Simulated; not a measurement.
**Run report: Al4In4CuSb8, single-point calculation (part 1 of 2)**

The run: single-point calculation of Al4In4CuSb8 (defect cell, 17 atoms in the cell). Method and program: DFT, PBEsol, plane waves, PAW, spin-polarised.

The structure derives from a Materials Project entry.

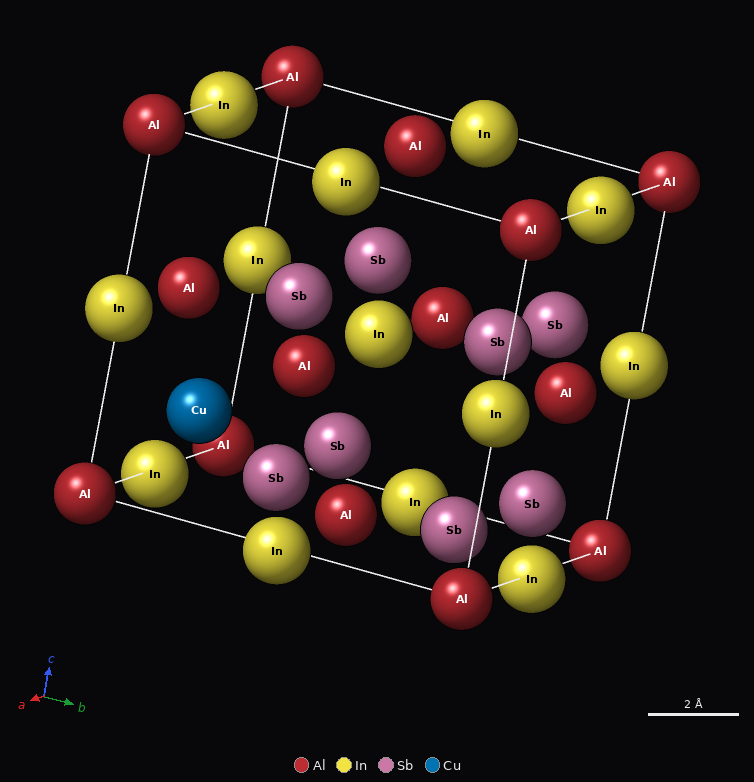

The structure as given in the input (spheres-only view of the cell of the calculation, seen slightly off an axis).

**Key numbers**

| quantity | value |
| --- | --- |
| outcome | converged |
| electrons treated | 203 |
| free energy | −82053.1787 eV |
| Fermi energy | 7.863 eV |
| gap on the k-point mesh | none (metallic) |
| net moment of the cell | 0.00 μB |
| integrated absolute moment | 0.00 μB |
| largest force (length of the vector) | 0.014 eV/Å |
| hardware | 4 threads of Arm Neoverse V2, 24 GiB of memory available, shared host |
| wall time | 86 s (CPU time 5.6 min) |
| peak memory | 2.4 GiB |

**Notes**

Settings chosen away from the usual ones: accuracy set to high. Warnings of the run: some starting moments were not kept.

**The input**
```yaml
crystal:
  lattice:
    - [-4.4775490539, -4.4775490539, -6.3307047644]
    - [4.4775490539, -4.4775490539, 6.3307047644]
    - [-4.4775490539, 4.4775490539, 6.3307047644]
  atoms:
    - { symbol: Al, position: [0.5085926572, 1.0021227635, 0.4931723897] }
    - { symbol: Al, position: [0.4800837433, 0.496575985, 1.0144925833] }
    - { symbol: Al, position: [0.9992992104, 0.997453498, 0.997731835] }
    - { symbol: Al, position: [1.0057301187, 0.492194671, 0.4856370379] }
    - { symbol: In, position: [0.01349977, 1.0006428793, 0.5026348979] }
    - { symbol: In, position: [-0.0068955178, 0.5064521523, 0.9877469785] }
    - { symbol: In, position: [0.497624502, 1.0009295406, 0.9868005305] }
    - { symbol: In, position: [0.5185829072, 0.5064786023, 0.5124278005] }
    - { symbol: Sb, position: [0.2555735353, 0.8603644459, 0.6044852315] }
    - { symbol: Sb, position: [0.2295242475, 0.3610661808, 0.130722205] }
    - { symbol: Sb, position: [0.7501404763, 0.8652841194, 0.1146016872] }
    - { symbol: Sb, position: [0.7598393343, 0.3666525801, 0.6066966955] }
    - { symbol: Sb, position: [0.2679578641, 0.3875760295, 0.6459734822] }
    - { symbol: Sb, position: [0.2561223004, 0.8886350955, 0.1281059221] }
    - { symbol: Sb, position: [0.7401346373, 0.3879234967, 0.1189258056] }
    - { symbol: Sb, position: [0.7601647315, 0.8886471744, 0.6320781914] }
    - { symbol: Cu, position: [-0.0548418415, 0.2287600181, 0.2819625152], spin: 1.0 }
basis:
  ecutwfc: 420
  xc_grid: 2
kpoints:
  mp_grid: { grid: [3, 3, 3], shift: [0.0, 0.0, 0.0] }
hamiltonian:
  xc: pbesol
scf:
  occupations: { method: gaussian, width: 0.02 }
output:
  forces: true
  eigenvalues: true
magnetization:
  spin_polarized: true
accuracy: high
```

Command:
```bash
dft run input.yaml --threads 4 --pin off --max-ram 8192MiB --backend cpu --events-out ev --progress --plain --runs-dir out
```

**Output**
```
Engine: dft, aarch64-unknown-linux-gnu
Pseudopotentials: kind: paw
Pseudopotential: Al, paw, valence charge 3, recommended cutoff 420 eV (normal), Al.paw
Pseudopotential: In, paw, valence charge 13, recommended cutoff 420 eV (normal), In.paw
Pseudopotential: Sb, paw, valence charge 15, recommended cutoff 420 eV (normal), Sb.paw
Pseudopotential: Cu, paw, valence charge 19, recommended cutoff 420 eV (normal), Cu.paw
Functional definition: PBEsol
  exchange = pbesol_x
  correlation = pbesol_c
Crystal: 17 atoms, lattice volume = 507.683 Å³
Basis set: ecut = 420 eV, 9841 PW (Γ), exchange–correlation on 144×144×144 points (8 copies of the dense FFT grid, shifted against one another)
Bands: 123, of which v1, the nominal top of the filled ones, is band 102 counted from 1 (101 counted from 0)
Symmetry: 1 space group operations
Space group: P1 (ITA 1), of the structure as read, at distance tolerance 8.0e-5 Å
Magnetic group: BNS 1.1 (UNI 1), of the structure as read, at distance tolerance 8.0e-5 Å
k-points: 14 of 27 (time reversal used)
Non-local potential: Al, projectors of the file, l = 0: 2, l = 1: 2, l = 2: 1
Non-local potential: In, projectors of the file, l = 0: 2, l = 1: 2, l = 2: 2, l = 3: 2
Non-local potential: Sb, projectors of the file, l = 0: 2, l = 1: 2, l = 2: 2, l = 3: 2
Non-local potential: Cu, projectors of the file, l = 0: 3, l = 1: 2, l = 2: 3, l = 3: 1
PAW form: soft (Blöchl's): semilocal exchange-correlation on the pseudo side does not see the compensation charge
PAW frozen core: Al, regenerated for the run's functional, and the local potential with it (the file was generated under x = pbe(κ = 0.804, μ = 0.2195149727645171), c = pbe(β = 0.06672455060314922))
PAW frozen core: In, regenerated for the run's functional, and the local potential with it (the file was generated under x = pbe(κ = 0.804, μ = 0.2195149727645171), c = pbe(β = 0.06672455060314922))
PAW frozen core: Sb, regenerated for the run's functional, and the local potential with it (the file was generated under x = pbe(κ = 0.804, μ = 0.2195149727645171), c = pbe(β = 0.06672455060314922))
PAW frozen core: Cu, regenerated for the run's functional, and the local potential with it (the file was generated under x = pbe(κ = 0.804, μ = 0.2195149727645171), c = pbe(β = 0.06672455060314922))
PAW one-centre angular grid: Al, 110 points (default); XC on 64 Gauss nodes
PAW one-centre angular grid: In, 590 points (default); XC on 64 Gauss nodes
PAW one-centre angular grid: Sb, 590 points (default); XC on 64 Gauss nodes
PAW one-centre angular grid: Cu, 590 points (default); XC on 64 Gauss nodes
Initial density: superposition of atomic densities (chi_scale 0.1, normalization cell)
Starting moments: Σ|m| = 1 μB on 1 of 17 sites
Initial wavefunctions: pseudopotential atomic-orbital guess
Functional: x = pbesol(κ = 0.804, μ = 0.12345679012345678), c = pbesol(β = 0.046)
SCF iter   1: F=—  HF=-82054.948409 eV  |F-HF|=—  |Δ(HF+E_count)|=         —  Δρ=4.19e-2 (↑4.19e-2 ↓1.68e-2)  dr2=1.44e1  dr2_m=9.88e-1  M=0.105 μB ∫|m|=0.495 μB  β_m=0.30  ethr=3.10e-3  ⟨swp⟩=6.2  Hψ=12957  notcnv=0  defer=78
preconditioner: auto → Resta (q_TF=auto, 2.342 Å⁻¹)  ε∞=3.9  [insulator: Δε(μ)=0.093 eV  Ē_g=10.403 eV  σ=0.020 eV  W_gap=0.58  n_scr=112 (ndim 8)  ℏωp=17.7 eV  f_vac=0.001  D(μ)=3.64/eV (n_scr^D=14)  ε∞_Penn≈3.9]
spin=Collinear: Resta preconditioning applied to the charge; magnetization (m = ρ↑ − ρ↓) channel mixes plain (no charge-response kernel on spin).
SCF iter   2: F=—  HF=-82054.266200 eV  |F-HF|=—  |Δ(HF+E_count)|=   6.82e-1  Δρ=3.03e-2 (↑1.01e-2 ↓3.03e-2)  dr2=4.33e0  dr2_m=1.19e0  M=0.007 μB ∫|m|=0.111 μB  β_m=0.30  ethr=3.10e-3  ⟨swp⟩=3.6  Hψ=7517  notcnv=0  defer=428
preconditioner: auto → Kerker (q_TF=auto, 2.342 Å⁻¹)  [metal: Δε(μ)=0.006 eV  Ē_g=10.766 eV  σ=0.020 eV  W_gap=0.17  n_scr=112 (ndim 8)  ℏωp=17.7 eV  f_vac=0.003  D(μ)=2.10/eV (n_scr^D=8)]
spin=Collinear: Kerker preconditioning applied to the charge; magnetization (m = ρ↑ − ρ↓) channel mixes plain (no charge-response kernel on spin).
SCF iter   3: F=—  HF=-82053.487577 eV  |F-HF|=—  |Δ(HF+E_count)|=   7.79e-1  Δρ=1.36e-2 (↑1.36e-2 ↓1.32e-2)  dr2=1.55e0  dr2_m=5.54e-1  M=0.035 μB ∫|m|=0.121 μB  β_m=0.30  ethr=2.14e-3  ⟨swp⟩=2.1  Hψ=6916  notcnv=0  defer=434
SCF iter   4: F=—  HF=-82053.290327 eV  |F-HF|=—  |Δ(HF+E_count)|=   1.97e-1  Δρ=1.37e-2 (↑1.37e-2 ↓3.38e-3)  dr2=4.81e-1  dr2_m=2.91e-1  M=0.031 μB ∫|m|=0.109 μB  β_m=0.30  ethr=7.65e-4  ⟨swp⟩=2.2  Hψ=6771  notcnv=0  defer=436
SCF iter   5: F=—  HF=-82053.252115 eV  |F-HF|=—  |Δ(HF+E_count)|=   3.82e-2  Δρ=1.19e-2 (↑1.35e-3 ↓1.19e-2)  dr2=6.09e-1  dr2_m=1.84e-1  M=0.021 μB ∫|m|=0.062 μB  β_m=0.30  ethr=2.37e-4  ⟨swp⟩=3.1  Hψ=6266  notcnv=0  defer=436
SCF iter   6: F=—  HF=-82053.165218 eV  |F-HF|=—  |Δ(HF+E_count)|=   8.69e-2  Δρ=5.38e-3 (↑3.80e-3 ↓5.38e-3)  dr2=3.88e-2  dr2_m=9.46e-2  M=0.017 μB ∫|m|=0.056 μB  β_m=0.30  ethr=2.37e-4  ⟨swp⟩=2.5  Hψ=4694  notcnv=0  defer=436
SCF iter   7: F=—  HF=-82053.173220 eV  |F-HF|=—  |Δ(HF+E_count)|=   8.00e-3  Δρ=4.48e-3 (↑4.48e-3 ↓2.28e-3)  dr2=2.56e-2  dr2_m=5.08e-2  M=0.014 μB ∫|m|=0.046 μB  β_m=0.30  ethr=1.91e-5  ⟨swp⟩=2.3  Hψ=6089  notcnv=0  defer=436
SCF iter   8: F=—  HF=-82053.176791 eV  |F-HF|=—  |Δ(HF+E_count)|=   3.57e-3  Δρ=3.20e-3 (↑3.20e-3 ↓1.77e-3)  dr2=1.13e-2  dr2_m=2.84e-2  M=0.010 μB ∫|m|=0.037 μB  β_m=0.30  ethr=1.26e-5  ⟨swp⟩=2.0  Hψ=4999  notcnv=0  defer=436
Mixer restart at iter 8: flushing history
spin-set hold released at iteration 8 (site moments contracting): the magnetisation degrees of freedom join the quasi-Newton model from the next iteration; the mixer history was flushed
SCF iter   9: F=—  HF=-82053.177348 eV  |F-HF|=—  |Δ(HF+E_count)|=   5.58e-4  Δρ=1.88e-3 (↑1.88e-3 ↓1.85e-3)  dr2=1.30e-3  dr2_m=1.60e-2  M=0.007 μB ∫|m|=0.028 μB  β_m=0.62  ethr=5.57e-6  ⟨swp⟩=2.0  Hψ=4761  notcnv=0  defer=436
preconditioner: auto → Resta (q_TF=auto, 2.342 Å⁻¹)  ε∞=3.7  [insulator: Δε(μ)=0.100 eV  Ē_g=10.749 eV  σ=0.020 eV  W_gap=0.70  n_scr=112 (ndim 8)  ℏωp=17.7 eV  f_vac=0.042  D(μ)=3.29/eV (n_scr^D=14)  ε∞_Penn≈3.7]
spin=Collinear: Resta preconditioning applied to the charge; magnetization (m = ρ↑ − ρ↓) channel mixes plain (no charge-response kernel on spin).
SCF iter  10: F=—  HF=-82053.191231 eV  |F-HF|=—  |Δ(HF+E_count)|=   1.39e-2  Δρ=2.55e-3 (↑2.55e-3 ↓1.68e-3)  dr2=6.36e-2  dr2_m=8.76e-4  M=0.002 μB ∫|m|=0.010 μB  β_m=0.35  ethr=6.41e-7  ⟨swp⟩=3.0  Hψ=6761  notcnv=0  defer=439  recentre
SCF iter  11: F=—  HF=-82053.178888 eV  |F-HF|=—  |Δ(HF+E_count)|=   1.23e-2  Δρ=5.06e-4 (↑2.95e-4 ↓5.06e-4)  dr2=1.90e-4  dr2_m=7.25e-4  M=0.001 μB ∫|m|=0.009 μB  β_m=0.73  ethr=6.41e-7  ⟨swp⟩=3.0  Hψ=7206  notcnv=0  defer=439
SCF iter  12: F=—  HF=-82053.179064 eV  |F-HF|=—  |Δ(HF+E_count)|=   1.76e-4  Δρ=1.11e-4 (↑7.37e-5 ↓1.11e-4)  dr2=1.08e-4  dr2_m=1.82e-6  M=0.000 μB ∫|m|=0.002 μB  β_m=0.86  ethr=9.36e-8  ⟨swp⟩=2.0  Hψ=5959  notcnv=0  defer=439
SCF iter  13: F=—  HF=-82053.179054 eV  |F-HF|=—  |Δ(HF+E_count)|=   9.61e-6  Δρ=6.77e-6 (↑6.77e-6 ↓5.28e-6)  dr2=8.44e-7  dr2_m=1.06e-8  M=0.000 μB ∫|m|=0.000 μB  β_m=0.84  ethr=5.32e-8  ⟨swp⟩=2.0  Hψ=4757  notcnv=0  defer=439
SCF iter  14: F=—  HF=-82053.178743 eV  |F-HF|=—  |Δ(HF+E_count)|=   3.11e-4  Δρ=6.92e-6 (↑6.92e-6 ↓6.13e-6)  dr2=7.68e-7  dr2_m=2.91e-9  M=0.000 μB ∫|m|=0.000 μB  β_m=0.92  ethr=4.16e-10  ⟨swp⟩=2.0  Hψ=5848  notcnv=0  defer=439
SCF iter  15: F=-82053.178743 eV  HF=-82053.178743 eV  |F-HF|=9.63e-9  |Δ(HF+E_count)|=   2.33e-7  Δρ=1.33e-6 (↑1.33e-6 ↓1.24e-6)  dr2=5.36e-8  dr2_m=9.31e-11  M=0.000 μB ∫|m|=0.000 μB  ethr=4.93e-11  ⟨swp⟩=11.8  Hψ=18148  notcnv=0
SCF 1 converged in 15 iterations: F = -82053.178743 eV  dr2 = 5.36e-8
  greatest PAW one-centre occupation: 1.000 electrons in one spin orbital (limit 2), on the Cu atom at site 16 (counted from 0), in its partial waves of l = 0
```

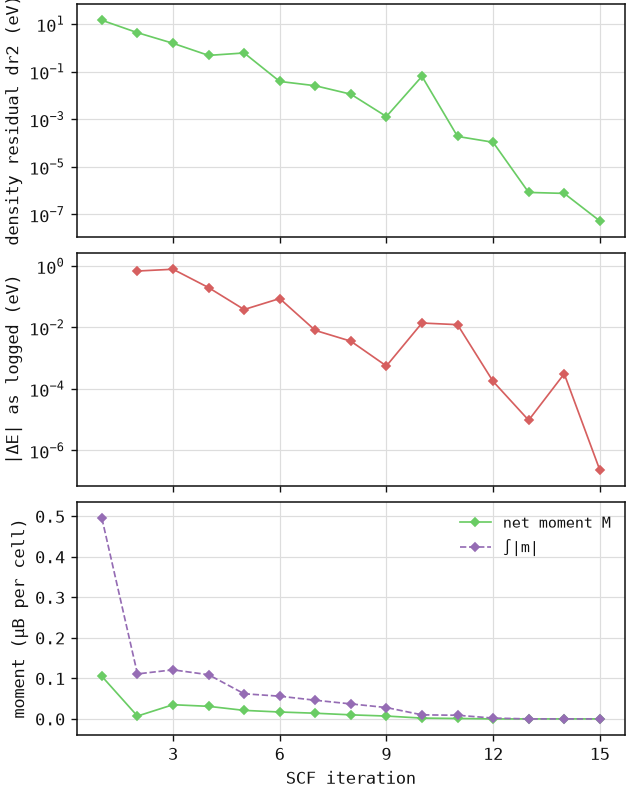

Convergence of the self-consistent field: density residual dr2, size of the energy change and magnetic moment against the SCF iteration. The residual comes down, with one marked jump up, by a factor of about 50, at step 10. The net moment goes from 0.1 to 0.0 μB per cell, and ∫|m| falls to zero.

```
WARN: the starting moments were not kept: the SCF closed with an absolute magnetisation of 1.4e-5 μB, where they sum to 1 μB in size (1 site). That is at most 0.1 of that sum. Measured as dr2_m measures the in/out step, that magnetisation stands 9.4e-12 eV from none, at or under the dr2_threshold of 1.0e-7 eV: it is no larger than a step whose dr2_m would equal this threshold. The system may hold no moment; this SCF shows only that its start led to no more than that. To try another start: raise the starting moments (crystal.atoms[].spin, magnetization.per_species, magnetization.initial_magnetization, or on a non-collinear deck that types none of these the spinor_matrix: blocks that start its atoms; where the total moment is fixed, keep their sum and leave initial_magnetization as it is; typed ones take the place of any that the run laid by itself, positive ones on a crystal's lanthanoids without a Hubbard term where scf.initial_density.shell_occupations: [] is typed) or, if the notice of its spin-set hold's release reads "site moments contracting" or "site moments show no strong build", lengthen the hold (scf.mixing.spin_hold: { on: { confirm: 4 } }). Each may lead to a state that holds a moment. A second SCF, from the converged charge density, with the starting moments and any scf.initial_density.shell_occupations laid on it anew, would have followed, and was not run: the deck does not ask for one (magnetization.retry_lost_moments is false, the default). To let it run, set magnetization.retry_lost_moments: true and run the deck again, where that key's refused combinations let it; where memory then withholds it, that run's warning says so.
SCF converged after 15 iterations
Magnetization: 0.0000 μB (101.5000 up, 101.5000 down)
Absolute magnetization: 0.0000 μB (∫|ρ↑−ρ↓|, with the PAW one-centre terms)
Spin contamination: 0.0000 ħ² per cell (⟨S²⟩ above its minimum at these occupations)
```
